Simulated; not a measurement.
# Single-point calculation, with input and output: HgRhSi

HgRhSi (3 atoms in the cell), computed with DFT PBE, scalar-relativistic, plane waves, PAW, spin-polarised.

The structure was made by a generator, so it may or may not be a known phase.

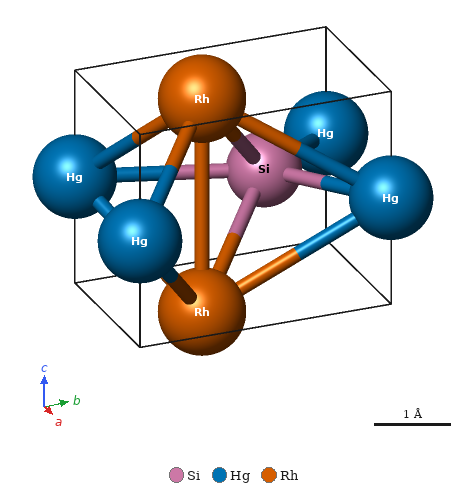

**Figure 1.** The input geometry (ball-and-stick view of the cell of the calculation, seen slightly off an axis).

Key numbers

| quantity | value |
| --- | --- |
| outcome | converged |
| space group (tolerance 0.01 Å) | P-6m2 (187) |
| electrons treated | 41 |
| free energy | −20851.1432 eV |
| Fermi energy | 16.786 eV |
| gap on the k-point mesh | none (metallic) |
| net moment of the cell | 0.00 μB |
| integrated absolute moment | 0.00 μB |
| pressure | 0.22 GPa |
| largest force (length of the vector) | under 0.001 eV/Å |
| hardware | 1 thread of Arm Neoverse V2, 24 GiB of memory available, shared host |
| wall time | 15 s |
| peak memory | 0.36 GiB |

The program warns: some starting moments were not kept. Spin–orbit coupling is left out, which matters for Hg.

The input
```yaml
crystal:
  lattice:
    - [4.4461385386, 0.0, 0.0]
    - [-2.2230692693, 3.8504689232, 0.0]
    - [0.0, 0.0, 2.8903145004]
  atoms:
    - { symbol: Si, position: [0.3333333333, 0.6666666667, 0.5] }
    - { symbol: Hg, position: [0.0, 0.0, 0.5] }
    - { symbol: Rh, position: [0.6666666667, 0.3333333333, 0.0], spin: 1.0 }
basis:
  ecutwfc: 420
kpoints:
  mp_grid: { grid: [6, 6, 6] }
hamiltonian:
  xc: pbe
scf:
  occupations: { method: gaussian, width: 0.1 }
  lower_state_search: "off"
output:
  forces: true
  stress: true
  eigenvalues: true
  populations: true
magnetization:
  spin_polarized: true
```

Command:
```bash
dft run input.yaml --threads 1 --pin off --max-ram 2560MiB --backend cpu --events-out ev --progress --plain --runs-dir out
```

Output
```
Engine: dft, aarch64-unknown-linux-gnu
Pseudopotentials: kind: paw
Pseudopotential: Si, paw, valence charge 4, recommended cutoff 420 eV (normal), Si.paw
Pseudopotential: Hg, paw, valence charge 20, recommended cutoff 420 eV (normal), Hg.paw
Pseudopotential: Rh, paw, valence charge 17, recommended cutoff 420 eV (normal), Rh.paw
Functional definition: PBE
  parameter kappa = 0.804
  parameter beta = 0.06672455060314922
  exchange = pbe_x(kappa = kappa, mu = beta*pi^2/3)
  correlation = pbe_c(beta = beta)
Crystal: 3 atoms, lattice volume = 49.481 Å³
Basis set: ecut = 420 eV, 987 PW (Γ), exchange–correlation on 60×60×40 points (8 copies of the dense FFT grid, shifted against one another)
Bands: 26, of which v1, the nominal top of the filled ones, is band 21 counted from 1 (20 counted from 0)
Symmetry: 12 space group operations
Space group: P-6m2 (ITA 187), of the structure as read, at distance tolerance 3.7e-5 Å
Magnetic group: BNS 187.209 (UNI 1439), of the structure as read, at distance tolerance 3.7e-5 Å
k-points: 28 of 216 (time reversal used)
Non-local potential: Si, projectors of the file, l = 0: 2, l = 1: 2, l = 2: 2
Non-local potential: Hg, projectors of the file, l = 0: 3, l = 1: 2, l = 2: 2, l = 3: 1
Non-local potential: Rh, projectors of the file, l = 0: 3, l = 1: 2, l = 2: 2, l = 3: 1
PAW form: soft (Blöchl's): semilocal exchange-correlation on the pseudo side does not see the compensation charge
PAW one-centre angular grid: Si, 110 points (default); XC on 64 Gauss nodes
PAW one-centre angular grid: Hg, 590 points (default); XC on 64 Gauss nodes
PAW one-centre angular grid: Rh, 590 points (default); XC on 64 Gauss nodes
Initial density: superposition of atomic densities (chi_scale 0.1, normalization cell)
Starting moments: Σ|m| = 1 μB on 1 of 3 sites
Initial wavefunctions: pseudopotential atomic-orbital guess
Functional: x = pbe(κ = 0.804, μ = 0.2195149727645171), c = pbe(β = 0.06672455060314922)
SCF iter   1: F=—  HF=-20851.845310 eV  |F-HF|=—  |Δ(HF+E_count)|=         —  Δρ=3.74e-2 (↑3.74e-2 ↓3.73e-2)  dr2=2.87e0  dr2_m=2.76e-1  M=0.377 μB ∫|m|=0.396 μB  β_m=0.30  ethr=3.10e-3  ⟨swp⟩=4.5  Hψ=5620  notcnv=0
preconditioner: auto → none  [metal: Δε(μ)=0.026 eV  Ē_g=8.994 eV  σ=0.100 eV  W_gap=0.15  n_scr=8 (ndim 8)  ℏωp=26.4 eV  f_vac=0.000  D(μ)=1.96/eV (n_scr^D=8)  sad-step TF]
SCF iter   2: F=—  HF=-20851.490021 eV  |F-HF|=—  |Δ(HF+E_count)|=   3.55e-1  Δρ=2.78e-2 (↑2.78e-2 ↓2.54e-2)  dr2=1.35e0  dr2_m=1.61e-1  M=0.347 μB ∫|m|=0.361 μB  β_m=0.30  ethr=3.10e-3  ⟨swp⟩=2.0  Hψ=2088  notcnv=0  defer=33
SCF iter   3: F=—  HF=-20851.116398 eV  |F-HF|=—  |Δ(HF+E_count)|=   3.74e-1  Δρ=1.75e-2 (↑1.40e-2 ↓1.75e-2)  dr2=9.29e-2  dr2_m=9.44e-2  M=0.325 μB ∫|m|=0.333 μB  β_m=0.30  ethr=3.10e-3  ⟨swp⟩=2.1  Hψ=2305  notcnv=0  defer=33
SCF iter   4: F=—  HF=-20851.121524 eV  |F-HF|=—  |Δ(HF+E_count)|=   5.13e-3  Δρ=1.57e-2 (↑1.57e-2 ↓8.01e-3)  dr2=8.09e-2  dr2_m=5.45e-2  M=0.305 μB ∫|m|=0.313 μB  β_m=0.30  ethr=2.27e-4  ⟨swp⟩=1.8  Hψ=2059  notcnv=0  defer=59
SCF iter   5: F=—  HF=-20851.124985 eV  |F-HF|=—  |Δ(HF+E_count)|=   3.46e-3  Δρ=9.51e-3 (↑8.74e-3 ↓9.51e-3)  dr2=1.81e-3  dr2_m=3.72e-2  M=0.268 μB ∫|m|=0.275 μB  β_m=0.30  ethr=1.97e-4  ⟨swp⟩=2.1  Hψ=1951  notcnv=0  defer=59
SCF iter   6: F=—  HF=-20851.130957 eV  |F-HF|=—  |Δ(HF+E_count)|=   5.97e-3  Δρ=7.42e-3 (↑7.22e-3 ↓7.42e-3)  dr2=3.46e-4  dr2_m=2.41e-2  M=0.243 μB ∫|m|=0.249 μB  β_m=0.30  ethr=4.41e-6  ⟨swp⟩=2.4  Hψ=2199  notcnv=0  defer=59
SCF iter   7: F=—  HF=-20851.134834 eV  |F-HF|=—  |Δ(HF+E_count)|=   3.88e-3  Δρ=5.96e-3 (↑5.96e-3 ↓5.93e-3)  dr2=1.87e-5  dr2_m=1.60e-2  M=0.221 μB ∫|m|=0.226 μB  β_m=0.30  ethr=8.44e-7  ⟨swp⟩=2.0  Hψ=2548  notcnv=0  defer=59
SCF iter   8: F=—  HF=-20851.137099 eV  |F-HF|=—  |Δ(HF+E_count)|=   2.27e-3  Δρ=4.96e-3 (↑4.83e-3 ↓4.96e-3)  dr2=2.58e-5  dr2_m=1.09e-2  M=0.200 μB ∫|m|=0.205 μB  β_m=0.30  ethr=4.56e-8  ⟨swp⟩=2.7  Hψ=2615  notcnv=0  defer=59
Mixer restart at iter 8: flushing history
spin-set hold released at iteration 8 (site moments contracting): the magnetisation degrees of freedom join the quasi-Newton model from the next iteration; the mixer history was flushed
SCF iter   9: F=—  HF=-20851.138654 eV  |F-HF|=—  |Δ(HF+E_count)|=   1.56e-3  Δρ=4.12e-3 (↑4.12e-3 ↓4.01e-3)  dr2=1.21e-5  dr2_m=7.49e-3  M=0.182 μB ∫|m|=0.186 μB  β_m=0.47  ethr=4.56e-8  ⟨swp⟩=2.5  Hψ=2178  notcnv=0  defer=59
SCF iter  10: F=—  HF=-20851.143300 eV  |F-HF|=—  |Δ(HF+E_count)|=   4.65e-3  Δρ=3.24e-3 (↑6.69e-4 ↓3.24e-3)  dr2=9.33e-3  dr2_m=1.32e-3  M=0.104 μB ∫|m|=0.106 μB  β_m=0.40  ethr=2.96e-8  ⟨swp⟩=3.5  Hψ=3268  notcnv=0  defer=59
SCF iter  11: F=—  HF=-20851.142816 eV  |F-HF|=—  |Δ(HF+E_count)|=   4.84e-4  Δρ=7.65e-4 (↑7.65e-4 ↓6.53e-4)  dr2=2.85e-5  dr2_m=2.25e-4  M=0.065 μB ∫|m|=0.067 μB  β_m=0.70  ethr=2.96e-8  ⟨swp⟩=3.3  Hψ=3138  notcnv=0  defer=59
SCF iter  12: F=—  HF=-20851.143077 eV  |F-HF|=—  |Δ(HF+E_count)|=   2.61e-4  Δρ=4.06e-4 (↑4.06e-4 ↓3.91e-4)  dr2=3.20e-6  dr2_m=7.15e-5  M=0.038 μB ∫|m|=0.039 μB  β_m=0.85  ethr=2.96e-8  ⟨swp⟩=2.4  Hψ=2652  notcnv=0  defer=60
SCF iter  13: F=—  HF=-20851.143221 eV  |F-HF|=—  |Δ(HF+E_count)|=   1.44e-4  Δρ=1.76e-4 (↑1.76e-4 ↓1.42e-4)  dr2=6.22e-5  dr2_m=2.72e-6  M=0.006 μB ∫|m|=0.006 μB  β_m=0.64  ethr=7.81e-9  ⟨swp⟩=3.2  Hψ=3209  notcnv=0  defer=60
SCF iter  14: F=—  HF=-20851.143205 eV  |F-HF|=—  |Δ(HF+E_count)|=   1.54e-5  Δρ=6.31e-5 (↑5.39e-5 ↓6.31e-5)  dr2=2.22e-7  dr2_m=1.53e-6  M=0.002 μB ∫|m|=0.002 μB  β_m=0.82  ethr=7.81e-9  ⟨swp⟩=2.8  Hψ=2745  notcnv=0  defer=60
iter 15 did not close the SCF: its close was put off for a magnetic moment that had not settled (scf_convergence_deferred on its scf_iter line)
SCF iter  15: F=-20851.143208 eV  HF=-20851.143208 eV  |F-HF|=1.45e-8  |Δ(HF+E_count)|=   2.26e-6  Δρ=1.36e-5 (↑1.36e-5 ↓9.08e-6)  dr2=6.50e-8  dr2_m=4.16e-8  M=-0.000 μB ∫|m|=0.000 μB  β_m=0.80  ethr=2.44e-10  ⟨swp⟩=9.5  Hψ=6525  notcnv=0
iter 16 did not close the SCF: its close was put off for a magnetic moment that had not settled (scf_convergence_deferred on its scf_iter line)
SCF iter  16: F=-20851.143208 eV  HF=-20851.143208 eV  |F-HF|=4.13e-9  |Δ(HF+E_count)|=   4.74e-8  Δρ=3.84e-6 (↑3.44e-6 ↓3.84e-6)  dr2=9.26e-9  dr2_m=2.12e-9  M=-0.000 μB ∫|m|=0.000 μB  β_m=0.70  ethr=1.59e-10  ⟨swp⟩=2.0  Hψ=4833  notcnv=0
iter 17 did not close the SCF: its close was put off for a magnetic moment that had not settled (scf_convergence_deferred on its scf_iter line)
SCF iter  17: F=-20851.143208 eV  HF=-20851.143208 eV  |F-HF|=7.71e-10  |Δ(HF+E_count)|=  4.37e-11  Δρ=1.07e-6 (↑1.07e-6 ↓9.57e-7)  dr2=2.75e-11  dr2_m=4.58e-10  M=-0.000 μB ∫|m|=0.000 μB  β_m=0.85  ethr=2.26e-11  ⟨swp⟩=1.8  Hψ=3989  notcnv=0
SCF iter  18: F=-20851.143208 eV  HF=-20851.143208 eV  |F-HF|=1.09e-11  |Δ(HF+E_count)|=   1.23e-9  Δρ=2.32e-7 (↑1.84e-7 ↓2.32e-7)  dr2=1.67e-11  dr2_m=1.81e-11  M=0.000 μB ∫|m|=0.000 μB  ethr=1.00e-12  ⟨swp⟩=1.0  Hψ=3783  notcnv=0
WARN: the starting moments were not kept: the SCF closed with an absolute magnetisation of 6.5e-6 μB, where they sum to 1 μB in size (1 site). That is at most 0.1 of that sum. Measured as dr2_m measures the in/out step, that magnetisation stands 1.1e-11 eV from none, at or under the dr2_threshold of 1.0e-7 eV: it is no larger than a step whose dr2_m would equal this threshold. The system may hold no moment; this SCF shows only that its start led to no more than that. To try another start: raise the starting moments (crystal.atoms[].spin, magnetization.per_species, magnetization.initial_magnetization, or on a non-collinear deck that types none of these the spinor_matrix: blocks that start its atoms; where the total moment is fixed, keep their sum and leave initial_magnetization as it is; typed ones take the place of any that the run laid by itself, positive ones on a crystal's lanthanoids without a Hubbard term where scf.initial_density.shell_occupations: [] is typed) or, if the notice of its spin-set hold's release reads "site moments contracting" or "site moments show no strong build", lengthen the hold (scf.mixing.spin_hold: { on: { confirm: 4 } }). Each may lead to a state that holds a moment. A second SCF, from the converged charge density, with the starting moments and any scf.initial_density.shell_occupations laid on it anew, would have followed, and was not run: the deck does not ask for one (magnetization.retry_lost_moments is false, the default). To let it run, set magnetization.retry_lost_moments: true and run the deck again, where that key's refused combinations let it; where memory then withholds it, that run's warning says so.
SCF 1 converged in 18 iterations: F = -20851.143208 eV  dr2 = 1.67e-11
  greatest PAW one-centre occupation: 1.000 electrons in one spin orbital (limit 2), on the Hg atom at site 1 (counted from 0), in its partial waves of l = 0
```

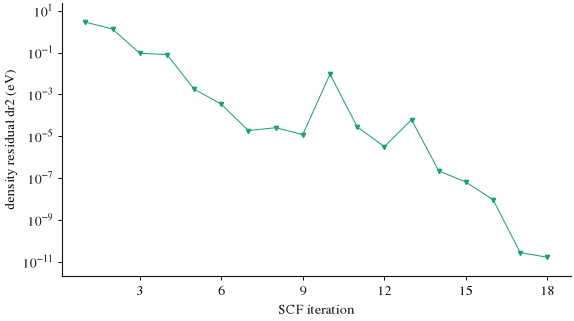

**Figure 2.** Convergence of the self-consistent field: density residual dr2 against the SCF iteration. The residual falls unevenly and jumps up by a factor of two or more 2 times on the way down.

```
SCF converged after 18 iterations
Magnetization: 0.0000 μB (20.5000 up, 20.5000 down)
Absolute magnetization: 0.0000 μB (∫|ρ↑−ρ↓|, with the PAW one-centre terms)
Spin contamination: 0.0000 ħ² per cell (⟨S²⟩ above its minimum at these occupations)
Per-site moments (μB) at R_I (Å): [(-1.0673493348967887e-6, 1.058878953876235), (8.359927229689708e-8, 1.058878953876235), (3.310948305526874e-6, 1.192254731415)]
Free energy (F): -20851.143208 eV
Harris-Foulkes:  -20851.143208 eV  (|F-HF|=1.09e-11)
Internal energy: -20851.125459 eV  (E = F + TS)
E sigma→0 (E₀):  -20851.134333 eV
Entropy (-TS):   -0.017749 eV (-5.916 meV/atom)
Fermi energy:    16.786297 eV
--- Per-component energies (eV) ---
  E_band       = -491.432831
  E_kinetic    = 1219.838822
  E_local      = -4782.935243  (includes V_loc(G=0)·N_el)
  E_nonlocal   = 453.600788
  E_hartree    = 1960.842526
  E_xc         = -498.492261
  E_vxc        = -589.041784  (∫ρ·V_xc dr)
  E_paw        = -14043.821978  (= ΣΔE_a)
  E_vpaw       = -714.582225  (= ΣTr[D̂ρ^β])
  E_aug_tail   = 0.001796  (compensation charges beyond the density's cutoff)
  E_ewald      = -5160.159908
  E_smearing   = -0.017749  (= −TS)
  E_closure    = 0.000000  (closes the sum)
  Σ components = -20851.143208   (vs F -20851.143208, Δ=0.00e0)
--- Forces (eV/Å), atoms counted from 1 ---
  atom   1  Si     0.00000000     0.00000000     0.00000000
  atom   2  Hg    -0.00000000    -0.00000000     0.00000000
  atom   3  Rh     0.00000000    -0.00000000     0.00000000
  max |Σ_I F_I| component: 1.20e-16 eV/Å
--- Stress (GPa, compression-positive) ---
        0.299056       0.000000       0.000000
        0.000000       0.299056       0.000000
        0.000000       0.000000       0.061615
  P = ⅓ Tr σ = 0.2199 GPa (2.199 kbar)
--- Band table (eV; the first three rows and the last of 56) ---
  k-point 0 ↑: bands = ["-99.1136", "-61.0123", "-47.5847", "-47.5847", "-47.4513", "-28.9388", "-28.9388", "-28.8812", "5.0365", "7.6601", "8.1698", "8.1698", "9.5725", "9.5725", "13.1668", "13.1668", "13.4176", "15.3994", "16.0619", "16.0619", "18.7616", "18.7616", "19.1955", "19.1955", "21.7008", "22.1914"]
  k-point 1 ↑: bands = ["-99.1129", "-61.0085", "-47.5832", "-47.5832", "-47.4704", "-28.9341", "-28.9341", "-28.9289", "5.4983", "8.1957", "8.2015", "8.2015", "9.1868", "9.1868", "13.6536", "13.6536", "13.9509", "15.4055", "15.4055", "15.7392", "18.6778", "19.0109", "19.0109", "19.9541", "19.9541", "22.8095"]
  k-point 2 ↑: bands = ["-99.1117", "-61.0011", "-47.5801", "-47.5801", "-47.5084", "-29.0236", "-28.9248", "-28.9248", "6.6289", "8.2583", "8.2583", "8.5708", "8.5708", "9.5529", "13.7505", "14.4784", "14.4784", "14.7962", "14.7962", "16.8286", "17.0133", "18.6284", "18.6284", "21.9365", "21.9365", "23.2994"]
  k-point 27 ↓: bands = ["-99.1111", "-60.9973", "-47.5787", "-47.5787", "-47.5274", "-29.0699", "-28.9211", "-28.9206", "8.0574", "8.1361", "8.1855", "8.7703", "8.8529", "10.6496", "12.5952", "13.0032", "14.3659", "14.4327", "16.1509", "16.2369", "16.7126", "16.7477", "17.1522", "20.8229", "22.5604", "24.5854"]
--- Löwdin populations: 3 sites ---
  site symbol       q [e]    m [muB]
     0     Si      4.5207    -0.0000
     1     Hg     18.8897     0.0000
     2     Rh     17.1490     0.0000
  spilling = 0.010747 (of n_electrons = 41.000000)
```

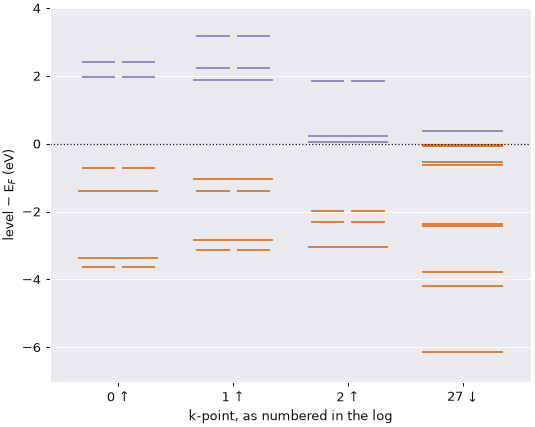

**Figure 3.** Kohn–Sham levels near the Fermi level (dotted) at the few k-points that the log prints; levels within 0.02 eV of each other stand side by side. The system is metallic on the full mesh.
